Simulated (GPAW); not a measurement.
# MnO2 (Pyrolusite): optical spectrum from first principles

Aim: the dielectric function of MnO2 (Pyrolusite), and the optical constants that follow from it.

Calculated with GPAW 26.7.0; DFT, PBE, plane-wave PAW (GPAW data sets), scalar-relativistic, RPA, optical limit.

## 1. Starting point

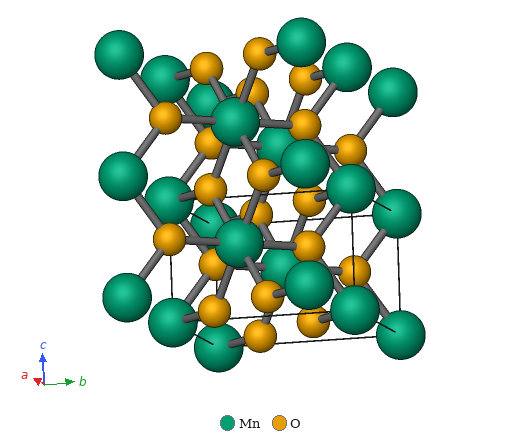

Start, viewed from a free direction; manganese teal, oxygen orange. 2×1×2 cells are drawn. Some periodic images of atoms are drawn too.

As a file:

```
Mn O
1.0
     4.39830    0.00000    0.00000
     0.00000    4.39830    0.00000
     0.00000    0.00000    2.87300
Mn O
2 4
Direct
  0.50000 0.50000 0.50000
  0.00000 0.00000 0.00000
  0.80515 0.19485 0.50000
  0.69485 0.69485 0.00000
  0.19485 0.80515 0.50000
  0.30515 0.30515 0.00000
```

## 2. Bands for the response

At the fixed density, many empty bands are solved on the mesh of the response, since the spectrum sums over them.

This step: DFT, PBE, plane-wave PAW (GPAW data sets), scalar-relativistic, bands at fixed density (GPAW 26.7.0).

nscf.py

```python
from ase.dft.bandgap import bandgap
from gpaw import GPAW, FermiDirac

calc = GPAW('gs.gpw').fixed_density(kpts={'size': (8, 8, 12), 'gamma': True}, nbands=55, convergence={'bands': 49},
                                    occupations=FermiDirac(0.05), txt='nscf.txt')
print('gap (eV)', bandgap(calc, output=None)[0])
print('direct gap (eV)', bandgap(calc, direct=True, output=None)[0])
calc.write('full.gpw', mode='all')
```

Launch:

```
$ OMP_NUM_THREADS=1 python nscf.py
```

Numbers of over 12 decimals in the logs are rounded to 6 here.

Output:

```text
Diagonalizing LCAO Hamiltonian
Converting LCAO to pw mode
convergence criteria:
- Maximum integral of absolute [eigenst]ate change: 4e-08 eV^2 / valence electron
maximum number of iterations: 150

SCF iterations
|iter     |      energy | eigst |  dens |  magmom |
|iter:   1||             | +2.34 |       |  +5.9908|
|iter:   2||             | +1.13 |       |  +5.9908|
|iter:   3||             | -0.11 |       |  +5.9908|
|iter:   4||             | -1.42 |       |  +5.9908|
|iter:   5||             | -2.42 |       |  +5.9908|
|iter:   6||             | -3.46 |       |  +5.9908|
|iter:   7||             | -4.32 |       |  +5.9908|
|iter:   8||             | -5.22 |       |  +5.9908|
|iter:   9||             | -6.07 |       |  +5.9908|
|iter:  10||             | -6.93 |       |  +5.9908|
|iter:  11||             | -7.68c|       |  +5.9908|
SCF steps: 11
  __  _  _
 | _ |_)|_||  |
 |__||  | ||/\| - 26.7.0

Versions:
  Python: 3.12.14
  ASE:    3.29.0
  Numpy:  2.5.5
  Scipy:  1.18.1
  Libxc:  7.0.0

Input parameters:
  mode=PW(ecut=450.000000),
  convergence={'bands': 49},
  gpts=array([24, 24, 15]),
  kpts=MonkhorstPack(size=(8, 8, 12), gamma=True),
  maxiter=150,
  nbands=55,
  occupations=Occupations(name='fermi-dirac', width=0.05, fixmagmom=False),
  parallel={},
  xc=XC(name='PBE')

--- standard output ---
gap (eV) 0.0
direct gap (eV) 0.0
```

Wall time 5.3 min (1 thread of Arm Neoverse V2, shared host); peak memory 0.55 GiB.

## 3. Dielectric function, RPA

Transitions between filled and empty bands, summed over the zone, give the optical response, so mesh, band count and broadening shape it.

The induced potential is part of this response.

This step: DFT, PBE, plane-wave PAW (GPAW data sets), scalar-relativistic, RPA, optical limit (GPAW 26.7.0).

df.py

```python
from gpaw.response.df import DielectricFunction

df = DielectricFunction('full.gpw', frequencies={'type': 'nonlinear', 'domega0': 0.03, 'omega2': 8},
                        ecut=50,
                        eta=0.2,
                        nbands=49,
                        rate=0.05,
                        txt='df.txt')
for direction in ['x', 'z']:
    df.get_dielectric_function(xc='RPA', direction=direction, filename=f'df_{direction}.csv')
```

Launch:

```
$ OMP_NUM_THREADS=1 python df.py
```

Output:

```text
Using integrator: PointIntegrator
NonLinearFrequencyDescriptor(from 0.000 to 110.490 eV, 549 points)
Nonperiodic BCs:  [False False False]
Using integrator: PointIntegrator
NonLinearFrequencyDescriptor(from 0.000 to 110.490 eV, 549 points)
Nonperiodic BCs:  [False False False]
Using integrator: PointIntegrator

Calculating chi0 body with:
    Ground state adapter containing:
    Number of spins: 2
    Number of kpoints: 768
    Number of irreducible kpoints: 147
    Number of completely occupied states: 23
    Number of partially occupied states: 32

    Linear response parametrization:
    q_c: [0.0, 0.0, 0.0]
    Number of frequency points: 549
    Planewave cutoff: 50.0
    Number of bands: 49
    Number of planewaves: 47
    Broadening (eta): 0.2

Integrating chi0 body.

Symmetries of q_c:
    Direct symmetries (Uq -> q): 8
    Indirect symmetries (TUq -> q): 0
In total 8 allowed symmetries.

147 groups of equivalent kpoints. 80.859375% reduction.

Integral kind: spectral function

Calculating chi0 optical extensions with:
    Ground state adapter containing:
    Number of spins: 2
    Number of kpoints: 768
    Number of irreducible kpoints: 147
    Number of completely occupied states: 23
    Number of partially occupied states: 32

    Linear response parametrization:
    Number of frequency points: 549
    Planewave cutoff: 50.0
    Number of bands: 49
    Number of planewaves: 47
    Broadening (eta): 0.2
Integrating chi0 head and wings.

Symmetries of q_c:
    Direct symmetries (Uq -> q): 8
    Indirect symmetries (TUq -> q): 0
In total 8 allowed symmetries.

147 groups of equivalent kpoints. 80.859375% reduction.

Integral kind: spectral function wings

Calculating drude chi0 with:
    Number of frequency points:549
    Plasma frequency decay rate: 0.05 eV

    Ground state adapter containing:
    Number of spins: 2
    Number of kpoints: 768
    Number of irreducible kpoints: 147
    Number of completely occupied states: 23
    Number of partially occupied states: 32

Symmetries of q_c:
    Direct symmetries (Uq -> q): 8
    Indirect symmetries (TUq -> q): 0
In total 8 allowed symmetries.

147 groups of equivalent kpoints. 80.859375% reduction.

Integral kind: intraband
Plasma frequency:
[[0.43+0.j 0.01+0.j 0.  +0.j]
 [0.01+0.j 0.43+0.j 0.  +0.j]
 [0.  +0.j 0.  +0.j 0.47+0.j]]
```

Wall time 84 s (1 thread); peak memory 0.32 GiB.

Some rows of df_x.csv (energy; Re and Im without local fields; Re and Im with them):

```text
0.000000, 83.524583, 0.000000, 83.306146, 0.000000
0.555532, 9.876809, 0.709813, 9.647992, 0.701639
1.143969, 11.608235, 1.993752, 11.340404, 1.957476
1.768324, 11.727655, 6.100936, 11.379671, 5.968808
2.431988, 6.947408, 8.667344, 6.815103, 8.246674
3.138794, 4.966689, 7.542452, 4.971996, 7.352225
3.893091, 3.278546, 6.811499, 3.285062, 6.571344
4.699832, 2.166363, 6.358269, 2.214429, 6.259336
5.564682, 0.145869, 5.709438, 0.181101, 5.601201
6.494155, -0.921359, 4.782948, -0.837016, 4.613155
7.495775, -1.219026, 2.281263, -1.030992, 2.418183
8.578281, -0.177931, 1.151860, -0.140448, 1.302663
9.751884, 0.509014, 0.834301, 0.478137, 0.944224
11.028587, 1.190721, 0.741417, 1.013612, 0.820764
12.422601, 1.437431, 1.074200, 1.295392, 1.053771
13.950874, 1.652786, 1.346790, 1.498473, 1.260471
15.633783, 1.399114, 1.684524, 1.354650, 1.526521
17.496047, 1.342566, 1.646884, 1.245106, 1.426794
19.567954, 0.796164, 2.278047, 1.017078, 1.825894
21.887015, -0.020746, 1.551198, 0.333882, 1.560322
```

Sum at mesh points, not converged in k. The Im ε by photon energy; read off at these points:

```
photon energy (eV)  E ∥ x  E ∥ z
               1.0   1.39   1.63
               2.0   7.57   7.56
               2.4   8.28   8.44
               3.0   7.30   8.77
               4.0   6.61   8.75
               4.3   6.55   9.06
               5.0   6.61   7.42
               6.0   4.88   6.58
               7.0   3.31   5.99
               8.0   1.66   2.50
               9.0   1.14   1.14
              10.0  0.910  0.706
              11.0  0.823  0.543
              12.0  0.992  0.775
              13.0   1.05  0.715
              14.0   1.30  0.978
              15.0   1.27   1.19
              16.0   1.47   1.58
              17.0   1.40   1.95
              18.0   1.52   1.99
              19.0   1.67   1.93
              20.0   1.82   1.68
              20.3   1.87   1.69
              21.0   1.71   1.61
              22.0   1.53   1.23
              23.0   1.31   1.54
              24.0   1.36   1.27
```

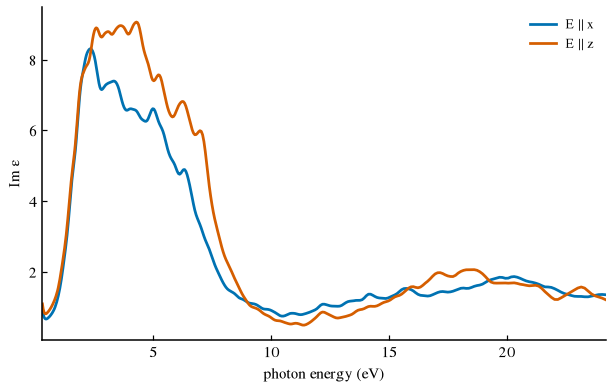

Im ε against photon energy.

Values under 1 per cm are given as 1; sum at mesh points, not converged in k. The absorption coefficient by photon energy:

```
photon energy (eV)  E ∥ x (1/cm)  E ∥ z (1/cm)
                 1         21306         24270
                 2         2.3e5         2.1e5
                 3         4.1e5         4.5e5
                 4         5.8e5         6.7e5
                 5         8.2e5         8.8e5
                 6         9.6e5         1.1e6
                 7         1.1e6         1.4e6
                 8         8.9e5         1.3e6
                 9         6.5e5         1.1e6
                10         5.1e5         7.0e5
                11         4.3e5         3.9e5
                12         4.8e5         4.4e5
                13         5.5e5         4.1e5
                14         7.0e5         5.5e5
                15         7.5e5         6.6e5
                16         9.7e5         9.4e5
                17         9.5e5         1.2e6
                18         1.1e6         1.4e6
                19         1.3e6         1.7e6
                20         1.5e6         1.6e6
                21         1.7e6         1.7e6
                22         1.8e6         1.6e6
                23         1.7e6         1.9e6
                24         1.8e6         2.0e6
```

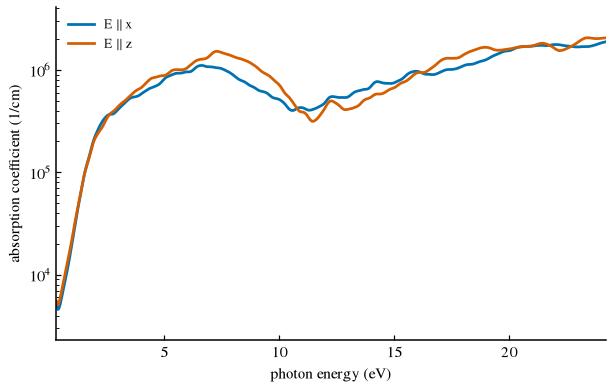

Absorption coefficient, plotted against photon energy.

Sum at mesh points, not converged in k. Im ε, E ∥ x against photon energy; read off at these points:

```
photon energy (eV)  without local fields  with local fields
               1.0                  1.42               1.39
               2.0                  7.78               7.57
               2.4                  8.71               8.28
               3.0                  7.52               7.30
               4.0                  6.84               6.61
               5.0                  6.73               6.61
               6.0                  5.04               4.88
               7.0                  3.43               3.31
               8.0                  1.53               1.66
               9.0                  1.02               1.14
              10.0                 0.783              0.910
              11.0                 0.737              0.823
              12.0                 0.999              0.992
              13.0                  1.09               1.05
              14.0                  1.39               1.30
              15.0                  1.46               1.27
              16.0                  1.59               1.47
              17.0                  1.58               1.40
              18.0                  1.79               1.52
              19.0                  2.10               1.67
              19.7                  2.28               1.85
              20.0                  2.19               1.82
              21.0                  1.77               1.71
              22.0                  1.50               1.53
              23.0                  1.22               1.31
              24.0                  1.17               1.36
```

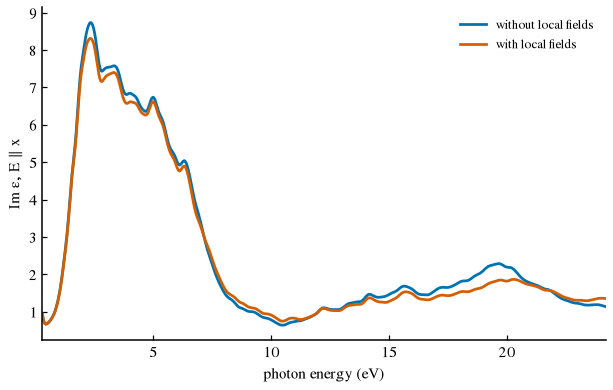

Im ε, E ∥ x against photon energy.

Sum at mesh points, not converged in k. Table of loss function −Im 1/ε at q → 0 by energy loss; read off at these points:

```
energy loss (eV)   E ∥ x   E ∥ z
             1.0  0.0115  0.0107
             2.0  0.0485  0.0411
             3.0  0.0894  0.0694
             4.0   0.123  0.0928
             5.0   0.143   0.129
             6.0   0.205   0.151
             7.0   0.273   0.157
             8.0   0.528   0.224
             9.0   0.865   0.439
             9.5   0.883   0.754
            10.0   0.803    1.27
            10.4   0.674    1.62
            11.0   0.486    1.02
            12.0   0.340   0.447
            13.0   0.331   0.366
            14.0   0.332   0.315
            15.0   0.349   0.298
            16.0   0.416   0.326
            17.0   0.384   0.339
            18.0   0.392   0.385
            19.0   0.398   0.486
            20.0   0.451   0.545
            21.0   0.537   0.596
            22.0   0.629   0.788
            23.0   0.726   0.630
            24.0   0.713   0.782
```

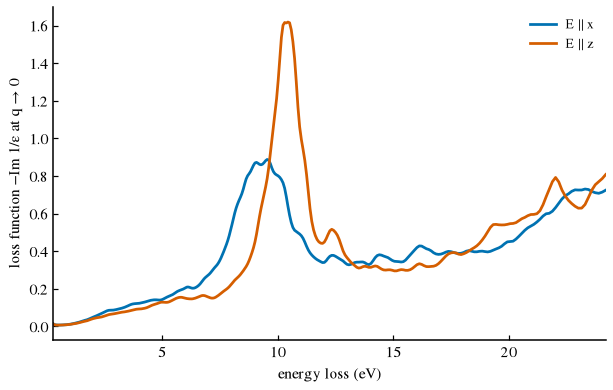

Loss function −Im 1/ε at q → 0, plotted against energy loss.

The reflectivity at normal incidence has structure finer than the step of the table below, so its rows give means over 2 eV, whole bins alone (the curve runs from 0.305 to 24.2 eV). Peaks (eV: height): E ∥ x 1.9: 33.7, 6.7: 35.4; E ∥ z 7.9: 48.9.

Sum at mesh points, not converged in k. Reflectivity at normal incidence against photon energy; means over each step:

```
photon energy (eV)  E ∥ x (%)  E ∥ z (%)
                 2       31.9       34.0
                 4       29.7       34.4
                 6       32.4       35.5
                 8       27.3       47.4
                10       7.33       25.3
                12       3.96       2.96
                14       5.75       4.03
                16       6.95       7.66
                18       7.81       12.0
                20       11.5       13.4
                22       13.5       13.8
```

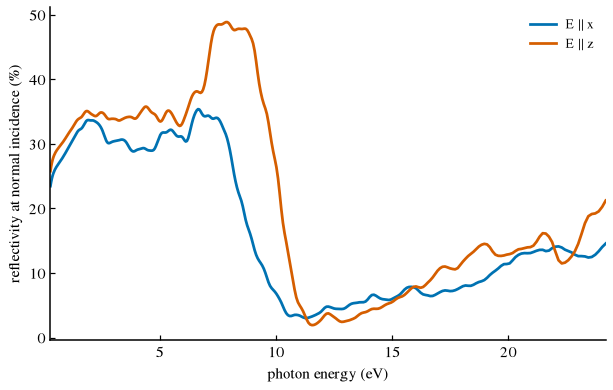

Reflectivity at normal incidence against photon energy.

Optical constants at common wavelengths, from n + ik = √ε:

```
wavelength (nm)   n x    k x  R (%) x  1/α x   n z    k z  R (%) z  1/α z
            633  3.38  1.094     33.7  46 nm  3.56  1.048     34.9  48 nm
            532  3.06  1.357     33.2  31 nm  3.38  1.204     34.5  35 nm
            450  2.71  1.328     30.2  27 nm  3.11  1.397     34.0  26 nm
            405  2.66  1.377     30.4  23 nm  3.00  1.468     33.9  22 nm
            365  2.51  1.467     30.7  20 nm  2.88  1.535     33.8  19 nm
            308  2.29  1.447     29.1  17 nm  2.64  1.666     34.1  15 nm
            248  2.05  1.614     31.1  12 nm  2.13  1.738     33.5  11 nm
```

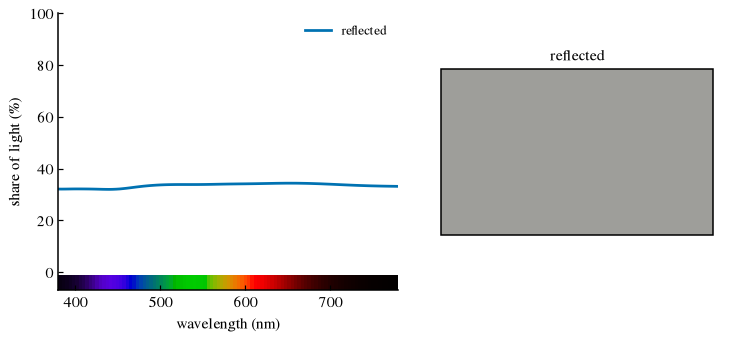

Light reflected across the visible range, with the colour that it makes of daylight (sRGB).

In reflection the computed colour is grey: x = 0.317, y = 0.335, luminous reflectivity 34 %.

## 4. Outcome

**Reading.** At this level (PBE, RPA) MnO2 is a metal. The mesh is too coarse to trust the carriers' weight, the reflectivity or the colour to better than tens of per cent. In reflection the computed colour is grey: x = 0.317, y = 0.335, luminous reflectivity 34 %. The carriers' damping of 0.05 eV is typed, not computed; it shapes the response at the lowest energies. The magnetic state comes from one start and need not be the lowest. The curves end at 24 eV, about where the summed bands run out. In this version of GPAW the matrix elements of the optical limit are incomplete, which can lower ε − 1 by up to a tenth where first-row anions or d states rule, and shift it by more in d metals. GPAW's carrier term has the form −ωp²/(ω + i·rate)², which damps like twice the rate and fails at low energy, so the curves leave the lowest energies out. The sum runs over mesh points 0.18 Å⁻¹ apart with no interpolation, so peaks are partly noise of the mesh, and the Drude plasma energy, a sum over the Fermi surface, isn't converged. Besides steps told in other documents, this task had 1 step that the program refused or didn't finish; those not told in a step above aren't shown.

[Machine, clock and banner lines and Python warnings are left out of the logs.]

[Logs are printed without paths, hosts, clocks, repeated set-up lines and the standing remarks that a program may print on its own settings, such as how far it seeks lower states.]

[Hosts, paths, dates, database ids (printed as entryN), source tags and the programs' standing remarks are cut or masked in the printed files.]
